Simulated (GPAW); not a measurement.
Two runs on Bi2Te3 (Tellurobismuthite).

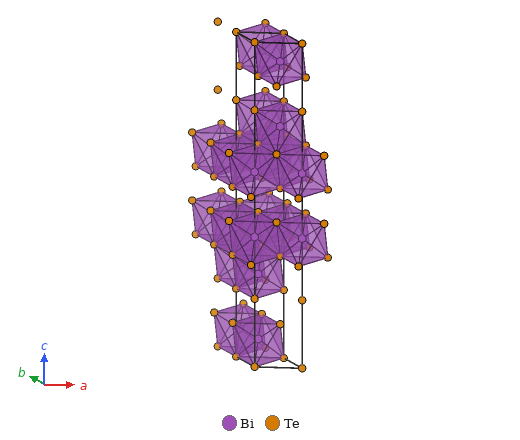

The structure (bismuth purple, tellurium orange). Bonds to atoms that aren't drawn are left out. 1×2×1 conventional cells are drawn. Some periodic images of atoms are drawn too.

```xyz
5
Lattice="2.1930 1.2661 10.1657 -2.1930 1.2661 10.1657 0.0000 -2.5323 10.1657" Properties=species:S:1:pos:R:3 pbc="T T T"
Bi    0.0000    0.0000   12.1988
Bi    0.0000    0.0000   18.2982
Te    0.0000    0.0000    0.0000
Te    0.0000    0.0000    6.3891
Te    0.0000    0.0000   24.1079
```

The cell and positions come from the Crystallography Open Database and are kept as given unless a step says otherwise. Spin-orbit coupling is left out unless a run names it.

The first (GPAW, one-shot HSE06 on LDA, PAW, 4×4×4 mesh, static) moved the gap on the mesh from 0.18 eV to 0.55 eV.

Q: What gap does the second give (GPAW, one-shot Hartree-Fock on LDA, PAW, 4×4×4 mesh, static)?

3.20 eV, that is +2.64 eV from the first. Without screening, exchange opens the gap far too much.

Measured cost of this study's runs, whether or not they are used above (GPAW, Bi2Te3, 5 atoms, cutoff 450 eV), all on 4 MPI ranks of Arm Neoverse V1, shared host:

| run | level | k-mesh | wall time |
| --- | --- | --- | --- |
| SCF | LDA | 6×6×6 | 1.8 min |
| hybrid levels | HSE06 on LDA | 4×4×4 | 12 s |
| hybrid levels | Hartree-Fock on LDA | 4×4×4 | 11 s |

Each time is that of one step. Some steps read the files of earlier runs, which need not all be listed here.

[Paths, hosts, dates, memory and timing lines, banners, echoed tables and standing remarks are left out of the program output.]

[Logs are printed without paths, hosts, clocks, repeated set-up lines and the standing remarks that a program may print on its own settings, such as how far it seeks lower states.]

[Runs of the session that timed out or met a known fault of the program may be left out.]

[Hosts, paths, dates, database ids (printed as entryN), source tags and the programs' standing remarks are cut or masked in the printed files.]
